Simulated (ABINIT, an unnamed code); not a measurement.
# Quasiparticle gap of BeTe (F-43m) in ABINIT

How does a plane-wave GW calculation on BeTe (F-43m) run from the first input to the gap?

Method: PBE and many-body steps on it, plane waves, in ABINIT 10.8.3.

**What was measured.**

- Gap 2.7 eV: absolute (indirect, Gamma to X) gap; bulk crystal (quoted from earlier experiment) (quoted in “The band structure of BeTe - a combined experimental and theoretical study”, 1997, arxiv:cond-mat/9712266).

- Gap 2.8 eV: absolute (indirect, Gamma to X) gap, second literature value; film (quoted from earlier experiment) (quoted in “The band structure of BeTe - a combined experimental and theoretical study”, 1997, arxiv:cond-mat/9712266).

## 1. The structure

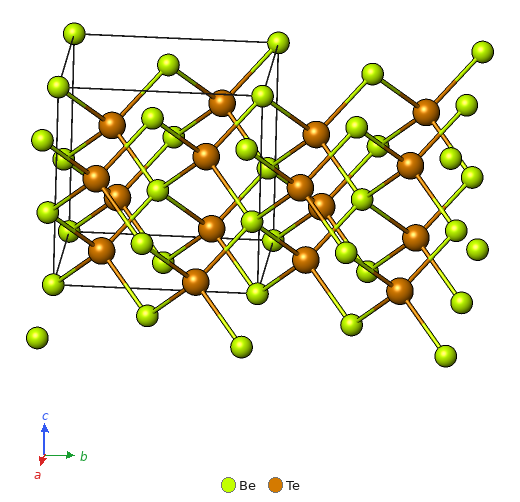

Start, viewed slightly off an axis; beryllium green, tellurium orange. 2×2×1 cells are drawn. This picture shows the conventional cell, with its axes. Bonds to atoms that aren't drawn are left out. Some periodic images of atoms are drawn too.

As a file:

```cif
data_structure
_symmetry_space_group_name_H-M 'F-43m'
_symmetry_Int_Tables_number 216
_cell_length_a 5.6629
_cell_length_b 5.6629
_cell_length_c 5.6629
_cell_angle_alpha 90.000
_cell_angle_beta 90.000
_cell_angle_gamma 90.000
_cell_volume 181.60
loop_
_atom_site_label
_atom_site_type_symbol
_atom_site_symmetry_multiplicity
_atom_site_Wyckoff_symbol
_atom_site_fract_x
_atom_site_fract_y
_atom_site_fract_z
_atom_site_occupancy
Be1 Be 4 a 0.00000 0.00000 0.00000 1
Te1 Te 4 c 0.25000 0.25000 0.25000 1
```

The cell and positions are those that the Materials Project relaxed with its own functionals (PBE, PBE+U or r2SCAN), kept fixed. Spin-orbit coupling is left out unless a step names it.

## 2. Ground state

This step: ABINIT 10.8.3; DFT, PBE, plane waves, norm-conserving pseudopotentials.

The ground-state density comes first.

Contents of run.abi:

```
acell 3*1.0 Angstrom
rprim 
  -0.000000000000 2.831458787600 2.831458787600
  2.831458787600 0.000000000000 2.831458787600
  2.831458787600 2.831458787600 0.000000000000
ntypat 2
znucl 4 52
natom 2
typat 1 2
xred 
  0.000000000000 0.000000000000 0.000000000000
  0.750000000000 0.750000000000 0.750000000000
pp_dirpath "pseudos"
pseudos "Be.upf, Te.upf"
ecut 38
ngkpt 6 6 6
nshiftk 1
shiftk 0 0 0
kptopt 1
chksymbreak 0
nband 15
occopt 1
tolvrs 1e-10
nstep 60
prtwf 0
optforces 0
optstress 0
indata_prefix "in"
outdata_prefix "out"
tmpdata_prefix "tmp"
```

The run is started by

```sh
$ OMP_NUM_THREADS=1 mpirun -n 8 abinit run.abi > log
```

Numbers of over 12 decimals in the logs are rounded to 6 here.

Output:

```text
.Version 10.8.3 of ABINIT. v10.8.2 released Aug 2026.

 Symmetries : space group F-4 3 m (#216); Bravais cF (face-center cubic)
================================================================================
 Values of the parameters that define the memory need of the present run
     intxc =       0    ionmov =       0      iscf =       7    lmnmax =       6
     lnmax =       6     mgfft =      45  mpssoang =       3    mqgrid =    3001
     natom =       2  nloc_mem =       1    nspden =       1   nspinor =       1
    nsppol =       1      nsym =      24    n1xccc =    2501    ntypat =       2
    occopt =       1   xclevel =       2
-    mband =          15        mffmem =           1         mkmem =           2
       mpw =        3455          nfft =       91125          nkpt =          16
================================================================================
  Rough estimation (10% accuracy) of disk space for files :
================================================================================

--------------------------------------------------------------------------------
------------- Echo of variables that govern the present computation ------------
--------------------------------------------------------------------------------
 -outvars: echo values of preprocessed input variables --------
            acell      1.8897261259E+00  1.8897261259E+00  1.8897261259E+00 Bohr

      chksymbreak           0
             ecut      3.80000000E+01 Hartree
-          fftalg         312

              ixc     -101130
              kpt      0.00000000E+00  0.00000000E+00  0.00000000E+00
                       1.66666667E-01  0.00000000E+00  0.00000000E+00
                       3.33333333E-01  0.00000000E+00  0.00000000E+00
                       5.00000000E-01  0.00000000E+00  0.00000000E+00
                       1.66666667E-01  1.66666667E-01  0.00000000E+00
                       3.33333333E-01  1.66666667E-01  0.00000000E+00
                       5.00000000E-01  1.66666667E-01  0.00000000E+00
                      -3.33333333E-01  1.66666667E-01  0.00000000E+00
                      -1.66666667E-01  1.66666667E-01  0.00000000E+00
   [... 5 further rows ...]
                      -3.33333333E-01  3.33333333E-01  1.66666667E-01
                      -3.33333333E-01  5.00000000E-01  1.66666667E-01
         kptrlatt        6    0    0      0    6    0      0    0    6
          kptrlen      4.54020393E+01
P           mkmem           2
            natom           2
            nband          15
            ngfft          45      45      45
             nkpt          16
            nstep          60
             nsym          24
           ntypat           2
              occ      2.000000  2.000000  2.000000  2.000000  2.000000  2.000000
                       2.000000  2.000000  2.000000  2.000000  0.000000  0.000000
[...]
optforces           0
        optstress           0
            prtwf           0
            rprim     -0.0000000000E+00  2.8314587876E+00  2.8314587876E+00
[...]
spgroup         216

           tolvrs      1.00000000E-10

             xred      0.0000000000E+00  0.0000000000E+00  0.0000000000E+00
[...]
znucl        4.00000   52.00000

================================================================================

 chkinp: Checking input parameters for consistency.

================================================================================
== DATASET  1 ==================================================================
-   mpi_nproc: 8, omp_nthreads: 1 (-1 if OMP is not activated)

--- !DatasetInfo
iteration_state: {dtset: 1, }
dimensions: {natom: 2, nkpt: 16, mband: 15, nsppol: 1, nspinor: 1, nspden: 1, mpw: 3455, }
cutoff_energies: {ecut:  38.0, pawecutdg:  -1.0, }
electrons: {nelect:   2.00000000E+01, charge:   0.00000000E+00, occopt:   1.00000000E+00, tsmear:   1.00000000E-02, }

 Real(R)+Recip(G) space primitive vectors, cartesian coordinates (Bohr,Bohr^-1):
 R(1)=  0.0000000  5.3506816  5.3506816  G(1)= -0.0934460  0.0934460  0.0934460
 R(2)=  5.3506816  0.0000000  5.3506816  G(2)=  0.0934460 -0.0934460  0.0934460
 R(3)=  5.3506816  5.3506816  0.0000000  G(3)=  0.0934460  0.0934460 -0.0934460
 Unit cell volume ucvol=  3.0637783E+02 bohr^3
 Angles (23,13,12)=  6.00000000E+01  6.00000000E+01  6.00000000E+01 degrees

 getcut: wavevector=  0.0000  0.0000  0.0000  ngfft=  45  45  45
         ecut(hartree)=     38.000   => boxcut(ratio)=   2.09542

--- Pseudopotential description ------------------------------------------------
- Be Generated using ONCVPSP code by D. R. Hamann
-  4.00000   4.00000  171031                  znucl, zion, pspdat
12 -101130 1 -1 1358                          pspcod,pspxc,lmax,lloc,mmax
     nproj     2     2     0
  pspatm : epsatm=    3.09777737
         --- l  ekb(1:nproj) -->
[...]
pspatm: atomic psp has been read  and splines computed

- Te Generated using ONCVPSP code by D. R. Hamann
- 52.00000  16.00000  171031                  znucl, zion, pspdat
12 -101130 2 -1 1294                          pspcod,pspxc,lmax,lloc,mmax
     nproj     2     2     2
  pspatm : epsatm=   36.72599971
         --- l  ekb(1:nproj) -->
[...]
2   -5.988876   -1.858037
 pspatm: atomic psp has been read  and splines computed

   7.96475542E+02                                ecore*ucvol(ha*bohr**3)
--------------------------------------------------------------------------------

_setup2: Arith. and geom. avg. npw (full set) are    3424.838    3424.812

================================================================================

--- !BeginCycle
iteration_state: {dtset: 1, }
solver: {iscf: 7, nstep: 60, nline: 4, wfoptalg: 0, }
tolerances: {tolvrs: 1.00E-10, }

     iter   Etot(hartree)      deltaE(h)  residm     vres2
 ETOT  1  -118.80000373286    -1.188E+02 8.130E-02 2.368E+01
 ETOT  2  -118.83971586962    -3.971E-02 2.669E-03 8.931E-01
 ETOT  3  -118.83980227188    -8.640E-05 1.116E-03 6.953E-02
 ETOT  4  -118.83980847560    -6.204E-06 7.516E-04 4.313E-03
 ETOT  5  -118.83980860958    -1.340E-07 1.677E-04 5.025E-04
 ETOT  6  -118.83980862433    -1.475E-08 2.152E-04 1.964E-05
 ETOT  7  -118.83980862530    -9.757E-10 1.035E-04 5.380E-07
 ETOT  8  -118.83980862534    -3.766E-11 1.435E-04 3.658E-08
 ETOT  9  -118.83980862534    -2.601E-12 6.010E-05 9.757E-10
 ETOT 10  -118.83980862534     1.137E-12 8.037E-05 7.762E-12

 At SCF step   10       vres2   =  7.76E-12 < tolvrs=  1.00E-10 =>converged.

--- !ResultsGS
iteration_state: {dtset: 1, }
comment   : Summary of ground state results
lattice_vectors:
- [ -0.0000000,   5.3506816,   5.3506816, ]
- [  5.3506816,   0.0000000,   5.3506816, ]
- [  5.3506816,   5.3506816,   0.0000000, ]
lattice_lengths: [   7.56701,    7.56701,    7.56701, ]
lattice_angles: [ 60.000,  60.000,  60.000, ] # degrees, (23, 13, 12)
lattice_volume:   3.0637783E+02
convergence: {deltae:  1.137E-12, res2:  7.762E-12, residm:  8.037E-05, diffor:  0.000E+00, }
etotal    :  -1.18839809E+02
entropy   :   0.00000000E+00
fermie    :   1.46115151E-01
cartesian_stress_tensor: null
pressure_GPa: null
xred      :
- [  0.0000E+00,   0.0000E+00,   0.0000E+00, Be]
- [  7.5000E-01,   7.5000E-01,   7.5000E-01, Te]
cartesian_forces: null
force_length_stats: {min: null, max: null, mean: null, }

 Integrated electronic density in atomic spheres:
 ------------------------------------------------
 Atom  Sphere_radius  Integrated_density
    1        2.00000          3.00127198
    2        2.00000         11.98140201
================================================================================

 ----iterations are completed or convergence reached----

 Mean square residual over all n,k,spin=   34.510E-08; max=  80.367E-06
 reduced coordinates (array xred) for    2 atoms
       0.000000000000      0.000000000000      0.000000000000
       0.750000000000      0.750000000000      0.750000000000
 rms dE/dt=  0.0000E+00; max dE/dt=  0.0000E+00; dE/dt below (all hartree)
    1       0.000000000000      0.000000000000      0.000000000000
    2       0.000000000000      0.000000000000      0.000000000000

 cartesian coordinates (angstrom) at end:
    1      0.000000     0.000000     0.000000
    2      4.247188     4.247188     4.247188
 length scales=  1.889726125908  1.889726125908  1.889726125908 bohr
              =  1.000000000000  1.000000000000  1.000000000000 angstroms
 prteigrs : about to open file out_EIG
 Fermi (or HOMO) energy (hartree) =   0.14612   Average Vxc (hartree)=  -0.34999
 Eigenvalues (hartree) for nkpt=  16  k points:
 kpt#   1, nband= 15, wtk=  0.00463, kpt=  0.0000  0.0000  0.0000 (reduced coord)
  -3.54287   -1.18620   -1.18620   -1.18620   -1.18581   -1.18581   -0.30187    0.14612
   0.14612    0.14612    0.28053    0.28053    0.28053    0.28269    0.45658
 prteigrs : prtvol=0 or 1, do not print more k-points.

--- !EnergyTerms
iteration_state     : {dtset: 1, }
comment             : Components of total free energy in Hartree
kinetic             :  6.55628438533196E+01
hartree             :  3.03096091465812E+01
xc                  : -2.70571577544668E+01
Ewald energy        : -6.30634738610019E+01
psp_core            :  2.59965138045043E+00
local_psp           : -8.88888938828786E+01
non_local_psp       : -3.83023875073446E+01
total_energy        : -1.18839808625341E+02
total_energy_eV     : -3.23379593390261E+03
band_energy         : -1.91967356984565E+01

== END DATASET(S) ==============================================================
================================================================================

 -outvars: echo values of variables after computation  --------
           etotal     -1.1883980863E+02
            nband          15
             nkpt          16
          spgroup         216
 [... the other variables as echoed above ...]

 Calculation completed.
```

Wall time 5.3 s (8 MPI ranks of Arm Neoverse V2, shared host); peak memory 0.61 GiB.

Numbers from this step:

```
total energy               : -3233.7959 eV
gap                        : 2.028 eV
k of the valence top       : 0, 0, 0
k of the conduction bottom : 0.5, 0.5, 0
least direct gap           : 3.657 eV
```

The gap is indirect, with the least direct gap 1.63 eV higher.

(Continued in part 2 of 3.)

[Paths, hosts, dates, memory and timing lines, banners, echoed tables and standing remarks are left out of the program output.]

[Logs are printed without paths, hosts, clocks, repeated set-up lines and the standing remarks that a program may print on its own settings, such as how far it seeks lower states.]

[Runs of the session that timed out or met a known fault of the program may be left out.]

[Hosts, paths, dates, database ids (printed as entryN), source tags and the programs' standing remarks are cut or masked in the printed files.]

[G0W0 gaps are taken among the corrected bands and points alone; a level outside them can change the order at an edge.]

[Where the unnamed code stands beside ABINIT at settings called matched, ABINIT's density can come from a denser mesh and the files from another edition; pairs whose starting gaps differed by over 0.03 eV were left out, so agreement reads better than it is.]
